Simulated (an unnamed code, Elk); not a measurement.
## Optical response of a layer of HfSeS (model structure)

A sheet has no bulk dielectric constant, so the results for HfSeS (model structure) are given per area. The cell was made here by substitution or stacking, whether or not such a phase is known. The cell is first relaxed with the unnamed code.

Main program and level: Elk 11.2.3 (patched build); DFT, PBE, all-electron APW+lo, Dirac cores, scalar-relativistic bands, independent-particle optical response without local fields.

## Step 1: Set-up

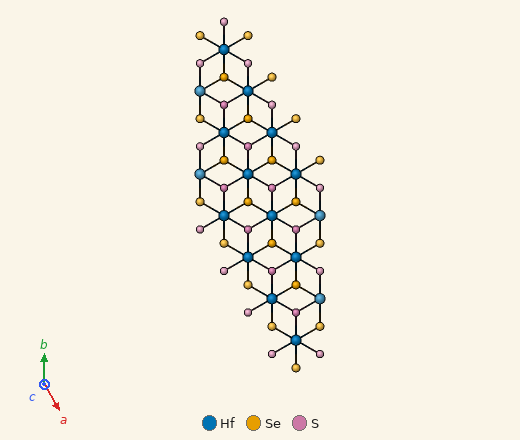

The cell as given, from above (hafnium blue, selenium orange, sulfur pink). 3×2×1 cells are drawn. Some periodic images of atoms are drawn too.

The cell holds 3 atoms: 1 Hf, 1 Se and 1 S. Its edges and angles: a = 3.750 Å, b = 6.495 Å, c = 29.795 Å, α = 90.0°, β = 90.0°, γ = 150.0°. All Zr replaced by Hf in a single layer of ZrSeS. Vacuum lies along c. The height across the vacuum is the one that the program set for its solve, not the one typed.

## Step 2: Relaxation

Spectra hang on bond lengths, so the cell is first brought to its minimum.

This step: DFT, PBE, plane-wave PAW, default files, scalar-relativistic, relaxation (unnamed code).

Input file input.yaml:

```yaml
crystal:
  lattice:
    - [3.7500238291, 2.9e-09, 0.0]
    - [-5.6250357461, 3.2476158965, 0.0]
    - [0.0, 0.0, 18.99728789]
  atoms:
    - { symbol: Hf, position: [0.0, 0.0, 0.49384164] }
    - { symbol: Se, position: [0.0, 0.6666666667, 0.57888726] }
    - { symbol: S, position: [0.0, 0.3333333333, 0.42111274] }
  periodic: [true, true, false]
kpoints:
  mp_grid: { grid: [12, 12, 1] }
scf:
  occupations: { method: fermi_dirac, width: 0.05 }
hamiltonian:
  xc: pbe
output:
  forces: true
  stress: true
relax:
  f_tol: 0.02
  max_steps: 50
  cell: {}
```

On the command line:

```console
dft run input.yaml --threads 4 --pin off --max-ram 8192MiB --backend cpu --events-out ev --progress --plain --runs-dir out
```

Numbers of over 12 decimals in the logs are rounded to 6 here.

The log of the run:

```text
Warning: crystal.periodic: the lattice vector that does not repeat stood 0.000° off the slab's normal, 18.997 Å along it as the deck builds it. The run solves the slab on a vector along the normal, 29.795 Å long, with every atom where it was (on the deck's vector they left 16.00 Å outside them, and the widest stretch free of ions among them is 1.62 Å). A fractional position that the run reports is one of the run's ce [...]
crystal.periodic: the lattice vector that does not repeat stood 0.000° off the slab's normal, 18.997 Å along it as the deck builds it. The run solves the slab on a vector along the normal, 29.795 Å long, with every atom where it was (on the deck's vector they left 16.00 Å outside them, and the widest stretch free of ions among them is 1.62 Å). A fractional position that the run reports is one of the run's cell, which [...]
Engine: dft, aarch64-unknown-linux-gnu
Pseudopotentials: kind: paw
Pseudopotential: Hf, paw, valence charge 26, recommended cutoff 420 eV (normal), Hf.paw
Pseudopotential: Se, paw, valence charge 16, recommended cutoff 420 eV (normal), Se.paw
Pseudopotential: S, paw, valence charge 6, recommended cutoff 420 eV (normal), S.paw
Functional definition: PBE
  parameter kappa = 0.804
  parameter beta = 0.066725
  exchange = pbe_x(kappa = kappa, mu = beta*pi^2/3)
  correlation = pbe_c(beta = beta)
Crystal: 3 atoms, lattice volume = 362.857 Å³
Basis set: ecut = 420 eV, 7143 PW (Γ), exchange–correlation on 54×90×400 points (8 copies of the dense FFT grid, shifted against one another)
Bands: 29, of which v1, the nominal top of the filled ones, is band 24 counted from 1 (23 counted from 0)
Symmetry: 6 space group operations
Space group: P3m1 (ITA 156), of the structure as read, at distance tolerance 7.1e-5 Å
k-points: 19 of 144 (time reversal used)
Non-local potential: Hf, projectors of the file, l = 0: 3, l = 1: 2, l = 2: 2, l = 3: 3
Non-local potential: Se, projectors of the file, l = 0: 2, l = 1: 2, l = 2: 3, l = 3: 1
Non-local potential: S, projectors of the file, l = 0: 2, l = 1: 2, l = 2: 2
PAW form: soft (Blöchl's): semilocal exchange-correlation on the pseudo side does not see the compensation charge
PAW one-centre angular grid: Hf, 590 points (default); XC on 64 Gauss nodes
PAW one-centre angular grid: Se, 590 points (default); XC on 64 Gauss nodes
PAW one-centre angular grid: S, 110 points (default); XC on 64 Gauss nodes
Initial density: superposition of atomic densities (neutral atoms: chi_scale 0, normalization atom), corrected by the library's trained network
Initial wavefunctions: pseudopotential atomic-orbital guess
Functional: x = pbe(κ = 0.804, μ = 0.219515), c = pbe(β = 0.066725)
SCF iter   1: F=—  HF=-22096.862423 eV  |F-HF|=—  |Δ(HF+E_count)|=         —  Δρ=9.83e-4  dr2=2.31e-2  ethr=1.77e-3  ⟨swp⟩=12.1  Hψ=3375  notcnv=0
preconditioner: auto → Resta (q_TF=auto, 1.947 Å⁻¹)  ε∞=1.8  [insulator: Δε(μ)=0.964 eV  Ē_g=11.959 eV  σ=0.050 eV  W_gap=1.00  n_scr=36 (ndim 8)  ℏωp=10.7 eV  f_vac=0.782  D(μ)=0.00/eV (n_scr^D=0)  ε∞_Penn≈1.8  vacuum switching on, ρ_ref=1.0e-2 e/Å³]
SCF iter   2: F=—  HF=-22096.867875 eV  |F-HF|=—  |Δ(HF+E_count)|=   5.45e-3  Δρ=1.25e-3  dr2=5.21e-2  ethr=4.81e-5  ⟨swp⟩=3.9  Hψ=1473  notcnv=0  defer=6
SCF iter   3: F=—  HF=-22096.862182 eV  |F-HF|=—  |Δ(HF+E_count)|=   5.69e-3  Δρ=2.95e-4  dr2=3.91e-4  ethr=4.81e-5  ⟨swp⟩=2.6  Hψ=756  notcnv=0  defer=6
SCF iter   4: F=—  HF=-22096.862689 eV  |F-HF|=—  |Δ(HF+E_count)|=   5.07e-4  Δρ=1.51e-4  dr2=1.34e-4  ethr=8.14e-7  ⟨swp⟩=3.4  Hψ=1267  notcnv=0  defer=6
SCF iter   5: F=—  HF=-22096.862771 eV  |F-HF|=—  |Δ(HF+E_count)|=   8.16e-5  Δρ=4.55e-5  dr2=9.70e-6  ethr=2.78e-7  ⟨swp⟩=2.7  Hψ=944  notcnv=0  defer=6
SCF iter   6: F=—  HF=-22096.862686 eV  |F-HF|=—  |Δ(HF+E_count)|=   8.54e-5  Δρ=1.54e-5  dr2=1.00e-6  ethr=2.02e-8  ⟨swp⟩=3.3  Hψ=1215  notcnv=0  defer=6
SCF iter   7: F=-22096.862686 eV  HF=-22096.862686 eV  |F-HF|=1.50e-7  |Δ(HF+E_count)|=   4.15e-7  Δρ=5.57e-6  dr2=9.32e-8  ethr=2.08e-10  ⟨swp⟩=5.4  Hψ=3143  notcnv=0
SCF 1 converged in 7 iterations: F = -22096.862686 eV  dr2 = 9.32e-8
  greatest PAW one-centre occupation: 1.000 electrons in one spin orbital (limit 2), on the Se atom at site 1 (counted from 0), in its partial waves of l = 2
relax step   1: F+E_penalty+E_count = -22096.86268608 eV  Δ(F+E_penalty+E_count) = +0.000e0 eV  max|allowed force component| = 9.253e-2 eV/Å  Δτ_max = 0.0000 Å  P = -1.044 N/m  Ω = 362.857 Å³  fix = [c, alpha, beta]  reactions: c -0.000 N/m  (7 SCF iters, dr2 threshold 1.00e-7 eV, accepted)
Crystal: 3 atoms, lattice volume = 355.738 Å³
Basis set: ecut = 420 eV, 6987 PW (Γ), exchange–correlation on 54×90×400 points (8 copies of the dense FFT grid, shifted against one another)
Initial density: handed on by an earlier stage of this run
Initial wavefunctions: those handed on with the density
iter 1 solved again at ethr=8.86e-6 eV; its pass at ethr=3.10e-3 eV (dr2=4.25e-3 eV) is discarded
SCF iter   1: F=—  HF=-22096.871134 eV  |F-HF|=—  |Δ(HF+E_count)|=         —  Δρ=5.31e-4  dr2=4.31e-3  ethr=8.86e-6  ⟨swp⟩=3.2  Hψ=3784  notcnv=0
preconditioner: auto → Resta (q_TF=auto, 1.954 Å⁻¹)  ε∞=1.8  [insulator: Δε(μ)=0.848 eV  Ē_g=12.000 eV  σ=0.050 eV  W_gap=1.00  n_scr=18 (ndim 8)  ℏωp=10.8 eV  f_vac=0.781  D(μ)=0.00/eV (n_scr^D=0)  ε∞_Penn≈1.8  vacuum switching on, ρ_ref=1.0e-2 e/Å³]
SCF iter   2: F=—  HF=-22096.870501 eV  |F-HF|=—  |Δ(HF+E_count)|=   6.33e-4  Δρ=3.60e-4  dr2=1.65e-3  ethr=8.86e-6  ⟨swp⟩=2.2  Hψ=779  notcnv=0
SCF iter   3: F=—  HF=-22096.870270 eV  |F-HF|=—  |Δ(HF+E_count)|=   2.31e-4  Δρ=1.50e-4  dr2=3.03e-4  ethr=3.44e-6  ⟨swp⟩=2.2  Hψ=697  notcnv=0
SCF iter   4: F=—  HF=-22096.870256 eV  |F-HF|=—  |Δ(HF+E_count)|=   1.39e-5  Δρ=9.76e-5  dr2=1.47e-4  ethr=6.31e-7  ⟨swp⟩=2.9  Hψ=786  notcnv=0
SCF iter   5: F=—  HF=-22096.870137 eV  |F-HF|=—  |Δ(HF+E_count)|=   1.19e-4  Δρ=4.43e-5  dr2=1.82e-5  ethr=3.07e-7  ⟨swp⟩=2.0  Hψ=623  notcnv=0
SCF iter   6: F=—  HF=-22096.870138 eV  |F-HF|=—  |Δ(HF+E_count)|=   1.45e-6  Δρ=1.29e-5  dr2=4.49e-7  ethr=3.79e-8  ⟨swp⟩=3.0  Hψ=989  notcnv=0
SCF iter   7: F=-22096.870138 eV  HF=-22096.870138 eV  |F-HF|=2.80e-8  |Δ(HF+E_count)|=   2.45e-7  Δρ=4.65e-6  dr2=4.32e-8  ethr=6.25e-10  ⟨swp⟩=6.7  Hψ=2643  notcnv=0
SCF 2 converged in 7 iterations: F = -22096.870138 eV  dr2 = 4.32e-8
relax step   2: F+E_penalty+E_count = -22096.87013843 eV  Δ(F+E_penalty+E_count) = -7.452e-3 eV  max|allowed force component| = 6.693e-2 eV/Å  Δτ_max = 0.0046 Å  P = +0.081 N/m  Ω = 355.738 Å³  energy of the carried Pulay correction = +2.029e-4 eV  fix = [c, alpha, beta]  reactions: c +0.000 N/m  (7 SCF iters, dr2 threshold 3.00e-7 eV, accepted)
Crystal: 3 atoms, lattice volume = 354.507 Å³
iter 1 solved again at ethr=1.65e-6 eV; its pass at ethr=3.10e-3 eV (dr2=7.92e-4 eV) is discarded
SCF iter   1: F=—  HF=-22096.870188 eV  |F-HF|=—  |Δ(HF+E_count)|=         —  Δρ=3.07e-4  dr2=7.65e-4  ethr=1.65e-6  ⟨swp⟩=3.1  Hψ=3468  notcnv=0
preconditioner: auto → Resta (q_TF=auto, 1.955 Å⁻¹)  ε∞=1.8  [insulator: Δε(μ)=0.810 eV  Ē_g=11.988 eV  σ=0.050 eV  W_gap=1.00  n_scr=18 (ndim 8)  ℏωp=10.8 eV  f_vac=0.780  D(μ)=0.00/eV (n_scr^D=0)  ε∞_Penn≈1.8  vacuum switching on, ρ_ref=1.0e-2 e/Å³]
SCF iter   2: F=—  HF=-22096.870093 eV  |F-HF|=—  |Δ(HF+E_count)|=   9.52e-5  Δρ=1.77e-4  dr2=3.45e-4  ethr=1.59e-6  ⟨swp⟩=3.0  Hψ=795  notcnv=0
SCF iter   3: F=—  HF=-22096.870046 eV  |F-HF|=—  |Δ(HF+E_count)|=   4.69e-5  Δρ=1.00e-4  dr2=1.08e-4  ethr=7.19e-7  ⟨swp⟩=2.9  Hψ=914  notcnv=0
SCF iter   4: F=—  HF=-22096.869921 eV  |F-HF|=—  |Δ(HF+E_count)|=   1.25e-4  Δρ=6.30e-5  dr2=4.18e-5  ethr=2.26e-7  ⟨swp⟩=2.4  Hψ=643  notcnv=0
SCF iter   5: F=—  HF=-22096.869917 eV  |F-HF|=—  |Δ(HF+E_count)|=   4.25e-6  Δρ=2.36e-5  dr2=3.82e-6  ethr=8.72e-8  ⟨swp⟩=2.8  Hψ=844  notcnv=0
SCF iter   6: F=-22096.869917 eV  HF=-22096.869917 eV  |F-HF|=3.32e-9  |Δ(HF+E_count)|=   1.97e-7  Δρ=4.85e-6  dr2=8.76e-8  ethr=5.83e-10  ⟨swp⟩=5.4  Hψ=3226  notcnv=0
SCF 3 converged in 6 iterations: F = -22096.869917 eV  dr2 = 8.76e-8
relax step   3: F+E_penalty+E_count = -22096.86991703 eV  Δ(F+E_penalty+E_count) = +2.214e-4 eV  max|allowed force component| = 8.683e-2 eV/Å  Δτ_max = 0.0152 Å  P = -0.040 N/m  Ω = 354.507 Å³  energy of the carried Pulay correction = +2.384e-4 eV  fix = [c, alpha, beta]  (6 SCF iters, dr2 threshold 2.80e-7 eV, rejected (line search))
[...]
relax step   4: F+E_penalty+E_count = -22096.87046497 eV  Δ(F+E_penalty+E_count) = -3.265e-4 eV  max|allowed force component| = 3.204e-4 eV/Å  Δτ_max = 0.0063 Å  P = -0.002 N/m  Ω = 355.406 Å³  energy of the carried Pulay correction = +2.124e-4 eV  fix = [c, alpha, beta]  reactions: c -0.000 N/m  (10 SCF iters, accepted)
Basis set: ecut = 420 eV, 6987 PW (Γ), exchange–correlation on 50×90×400 points (8 copies of the dense FFT grid, shifted against one another)
Initial wavefunctions: pseudopotential atomic-orbital guess (no wavefunctions were taken with the density)
iter 1 solved again at ethr=2.22e-7 eV; its pass at ethr=3.10e-3 eV (dr2=1.07e-4 eV) is discarded
SCF iter   1: F=—  HF=-22096.870347 eV  |F-HF|=—  |Δ(HF+E_count)|=         —  Δρ=8.73e-6  dr2=4.89e-8  ethr=2.22e-7  ⟨swp⟩=5.9  Hψ=5823  notcnv=0
eigensolver tolerance schedule: the retry pair's looser diagonalisation over-reported the residual by 2178.18 of it (diagonalisation noise at 0.18 of the residual, at the tolerance the schedule requests for it); recorded, not acted on — ethr = c·dr2/N_el stays at c = 1.0e-1
preconditioner: auto → Resta (q_TF=auto, 1.954 Å⁻¹)  ε∞=1.8  [insulator: Δε(μ)=0.838 eV  Ē_g=11.993 eV  σ=0.050 eV  W_gap=1.00  n_scr=18 (ndim 8)  ℏωp=10.8 eV  f_vac=0.781  D(μ)=0.00/eV (n_scr^D=0)  ε∞_Penn≈1.8  vacuum switching on, ρ_ref=1.0e-2 e/Å³]
SCF iter   2: F=—  HF=-22096.870256 eV  |F-HF|=—  |Δ(HF+E_count)|=   9.16e-5  Δρ=5.45e-6  dr2=4.49e-8  ethr=1.02e-10  ⟨swp⟩=5.1  Hψ=1931  notcnv=0
SCF iter   3: F=—  HF=-22096.870256 eV  |F-HF|=—  |Δ(HF+E_count)|=  9.46e-10  Δρ=2.68e-6  dr2=6.88e-9  ethr=9.36e-11  ⟨swp⟩=2.2  Hψ=1018  notcnv=0
SCF iter   4: F=—  HF=-22096.870256 eV  |F-HF|=—  |Δ(HF+E_count)|=   9.35e-9  Δρ=1.18e-6  dr2=1.35e-8  ethr=1.43e-11  ⟨swp⟩=3.1  Hψ=1127  notcnv=0
SCF iter   5: F=—  HF=-22096.870256 eV  |F-HF|=—  |Δ(HF+E_count)|=  8.91e-10  Δρ=4.54e-7  dr2=6.08e-10  ethr=1.43e-11  ⟨swp⟩=2.7  Hψ=672  notcnv=0
SCF iter   6: F=—  HF=-22096.870256 eV  |F-HF|=—  |Δ(HF+E_count)|=  1.53e-10  Δρ=2.19e-7  dr2=5.96e-11  ethr=1.27e-12  ⟨swp⟩=3.3  Hψ=1139  notcnv=0
SCF iter   7: F=-22096.870256 eV  HF=-22096.870256 eV  |F-HF|=1.27e-10  |Δ(HF+E_count)|=  1.82e-10  Δρ=8.13e-8  dr2=7.30e-12  ethr=1.00e-12  ⟨swp⟩=9.1  Hψ=3283  notcnv=0
SCF 5 converged in 7 iterations: F = -22096.870256 eV  dr2 = 7.30e-12
relax step   5: F+E_penalty+E_count = -22096.87025583 eV  Δ(F+E_penalty+E_count) = +2.091e-4 eV  max|allowed force component| = 2.474e-4 eV/Å  Δτ_max = 0.0000 Å  P = -0.003 N/m  Ω = 355.406 Å³  fix = [c, alpha, beta]  reactions: c -0.000 N/m  stress off target by 2.62e-3 N/m on what of the cell is left free  SCF on the basis re-selected at this cell (its energy is not comparable with the rows above)  (7 SCF iters)
basis re-selected at this cell: Δ(F+E_penalty+E_count) = +2.091e-4 eV, ΔP = -0.000 N/m vs the last step (what re-selecting the basis moved, of the pressure what is left beyond the Pulay correction that the steps carried, after the strain that the cell walked since its last selection, with what the two solves' SCF thresholds leave and, on support functions, any second-order correction that the steps lacked; it is no measure of the basis error at this ecutwfc). The dense FFT grid was sized anew with the basis: this SCF ran on 25×45×200 points, the steps before it on 27×45×200, so part of this shift can come from that change (see relax.cell in the input reference). [rest of the remark cut]
SCF converged after 7 iterations
Free energy (F): -22096.870256 eV
Harris-Foulkes:  -22096.870256 eV  (|F-HF|=1.27e-10)
Internal energy: -22096.870245 eV  (E = F + TS)
E sigma→0 (E₀):  -22096.870250 eV
Entropy (-TS):   -0.000011 eV (-0.004 meV/atom)
Fermi energy:    -5.408603 eV
--- Per-component energies (eV) ---
  E_band       = -1307.709958
  E_kinetic    = 645.007689
  E_local      = -116455.929540  (includes V_loc(G=0)·N_el)
  E_nonlocal   = -1811.824334
  E_hartree    = 57562.761923
  E_xc         = -500.749688
  E_vxc        = -450.914268  (∫ρ·V_xc dr)
  E_paw        = -9437.683766  (= ΣΔE_a)
  E_vpaw       = 1640.427520  (= ΣTr[D̂ρ^β])
  E_aug_tail   = -0.000588  (compensation charges beyond the density's cutoff)
  E_ewald      = 47901.548059
  E_smearing   = -0.000011  (= −TS)
  E_closure    = -0.000000  (closes the sum)
  Σ components = -22096.870256   (vs F -22096.870256, Δ=0.00e0)
--- Forces (eV/Å), atoms counted from 1 ---
  atom   1  Hf     0.00000000     0.00000000     0.00024693
  atom   2  Se    -0.00000000    -0.00000000    -0.00003458
  atom   3  S      0.00000000     0.00000000    -0.00021386
  max |Σ_I F_I| component: 1.50e-6 eV/Å
--- 2D stress c σ (N/m, compression-positive) ---
       -0.002618      -0.000000      -0.000000
       -0.000000      -0.002618       0.000000
       -0.000000       0.000000      -0.000000
  P = ½ c Tr σ = -0.0026 N/m
--- Relaxed structure (4 steps of the walk, 3 accepted, 1 SCFs on fresh bases) ---
  F+E_penalty+E_count = -22096.87025583 eV   max|allowed force component| = 2.474e-4 eV/Å   (the final SCF, on the basis selected at the relaxed cell)
  cell:  # Å, volume = 355.4063 Å³
    - [3.711322, 2.834944955252902e-9, 0]
    - [-5.566983, 3.214099, 0]
    - [0, 0, 29.794576]
  atoms:
    - { symbol: Hf, position: [0, 0, 0.314845] }
    - { symbol: Se, position: [-1.1102230246251565e-16, 0.666667, 0.369470] }
    - { symbol: S, position: [0, 0.333333, 0.268172] }
```

It took 20 s on 4 threads of Arm Neoverse V2, shared host; peak memory 0.76 GiB.

With the open boundary the program solves in a cell lengthened to 29.8 Å along the normal; volumes below are of that cell.

The steps of the relaxation:

| step | energy less that of the first step (eV) | largest force component (eV/Å) | volume (Å³) |
| --- | --- | --- | --- |
| 1 | 0.0000 | 0.0925 | 362.86 |
| 2 | -0.0075 | 0.0669 | 355.74 |
| 3 | -0.0072 | 0.0868 | 354.51 |
| 4 | -0.0078 | 0.0003 | 355.41 |
| 5* | -0.0076 | 0.0002 | 355.41 |

Relaxation steps marked * repeat the geometry before them on a plane-wave basis chosen anew for their cell, so energy and pressure can jump there. Relaxation step 3 was tried and not accepted.

Forces are held to the 6 operations that the run works with; a distortion that breaks them can't arise in this run.

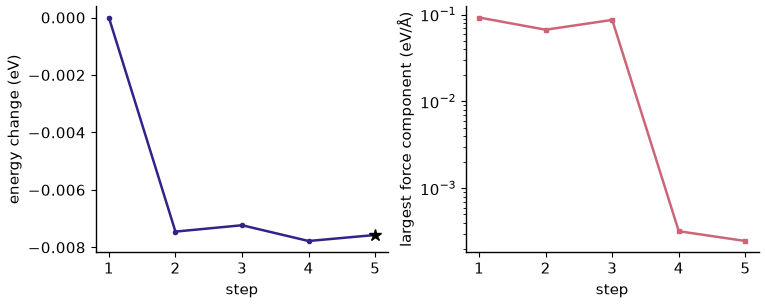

Energy and largest force along the relaxation. Stars mark steps on a basis chosen anew.

| cell as run | before | after | change |
| --- | --- | --- | --- |
| a (Å) | 3.750 | 3.711 | -1.0 % |
| b (Å) | 6.495 | 6.428 | -1.0 % |

The atoms that moved most (Å, along periodic axes as changes of fractional coordinates times the final cell, across vacuum about the mean position):

| atom | dx | dy | dz | length |
| --- | --- | --- | --- | --- |
| Se2 | 0.000 | 0.000 | 0.011 | 0.011 |
| S3 | 0.000 | 0.000 | -0.010 | 0.010 |

The relaxed structure:

```cif
data_structure
_symmetry_space_group_name_H-M 'P 1'
_symmetry_Int_Tables_number 1
_cell_length_a 3.7113
_cell_length_b 6.4282
_cell_length_c 29.7946
_cell_angle_alpha 90.000
_cell_angle_beta 90.000
_cell_angle_gamma 150.000
_cell_volume 355.41
loop_
_atom_site_label
_atom_site_type_symbol
_atom_site_fract_x
_atom_site_fract_y
_atom_site_fract_z
_atom_site_occupancy
Hf1 Hf 0.00000 0.00000 0.31484 1
Se2 Se 0.00000 0.66667 0.36947 1
S3 S 0.00000 0.33333 0.26817 1
```

The relaxation ends with a largest force component of 2.5e-4 eV/Å.

(Part 1 of 2 ends here.)

[Machine, clock and banner lines and Python warnings are left out of the logs.]

[Logs are printed without paths, hosts, clocks, repeated set-up lines and the standing remarks that a program may print on its own settings, such as how far it seeks lower states.]

[Hosts, paths, dates, database ids (printed as entryN), source tags and the programs' standing remarks are cut or masked in the printed files.]
